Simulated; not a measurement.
```yaml
crystal:
  lattice:
    - [4.01370, 0.00000, 0.00000]
    - [-2.00685, 3.47597, 0.00000]
    - [0.00000, 0.00000, 21.44120]
  atoms:
    - { symbol: As, position: [0.00000, 0.00000, 0.18656] }
    - { symbol: Ga, position: [0.33333, 0.66667, 0.22477] }
    - { symbol: As, position: [0.33333, 0.66667, 0.34874] }
    - { symbol: Ga, position: [0.66667, 0.33333, 0.37970] }
    - { symbol: S, position: [0.66667, 0.77778, 0.53361] }
```

A point of a scan over the structure, not its minimum; not relaxed (largest force 0.5 eV/Å); PAW files of the earlier set (soft_1); spin-polarised.

Computed with DFT PBE+D3(BJ), scalar-relativistic, plane waves, PAW.

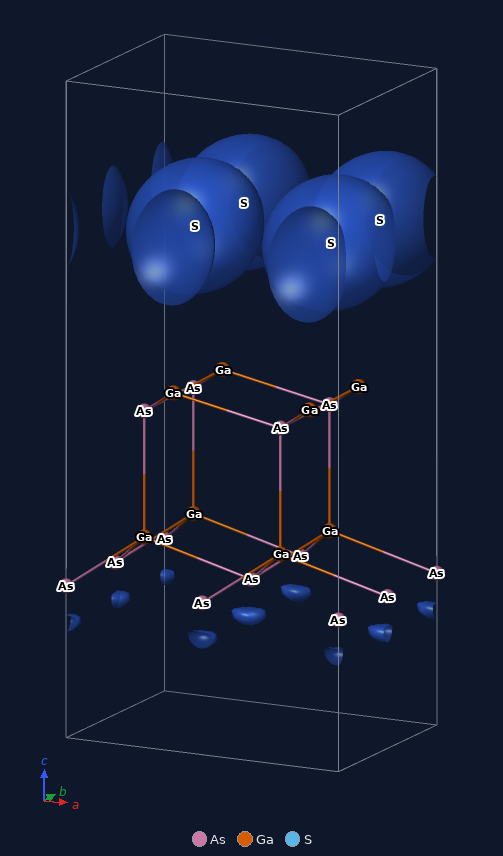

Ga₂As₂S (slab). Isosurfaces of the magnetisation density (up minus down) at +0.03 (blue) and −0.03 e/Å³ (red), seen slightly off an axis. Sticks mark near contacts.

Q: Which atoms carry the moments, and with what signs?

A: The spin density sits on S: +1.7 μB in one cell of 5 atoms, with smaller moments on other sites: As (up to +0.07 μB): a single local moment. The cell of the calculation (5 atoms) carries 1.9 μB of net spin moment.

The PBE+D3(BJ) single point behind this (5 atoms in its input) needed 3.7 min (wall time) on one thread of Arm Neoverse V2, with a peak memory of 0.9 GiB. Launch command: `dft run input.yaml --threads 1 --pin off --max-ram 3072MiB --backend cpu --events-out ev --progress --plain --runs-dir out`. The host was shared with other jobs. The program was a development build.
